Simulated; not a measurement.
# HfSn₂ seen along its three axes

HfSn₂ (space group P6₂22, No. 180), with a = 5.506 Å and c = 7.641 Å. Cell and atoms were relaxed with r²SCAN.

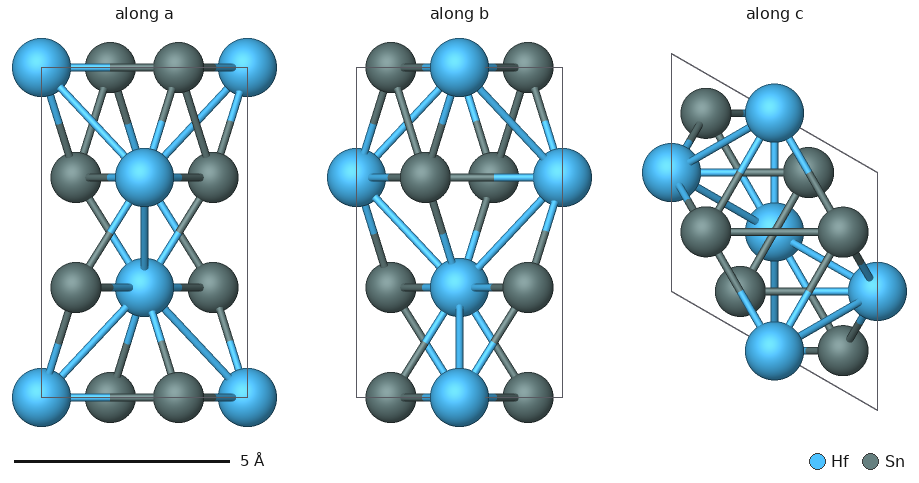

Down c the outline of the cell is a rhombus with angles of 60° and 120°, 5.51 Å on a side. The other two views show the cell's height c = 7.64 Å.

Atoms that lie behind one another merge in such a view: the 15 balls drawn show at 14 places down a, 13 places down b and 11 places down c.

The run says nothing on whether this crystal structure is the stable one.

Cost of the run (cell relaxation, r2SCAN, HfSn2, 9 atoms, k-mesh 8×8×5, cutoff 500 eV): 98 s of wall time on 4 threads of Arm Neoverse V2, shared host.
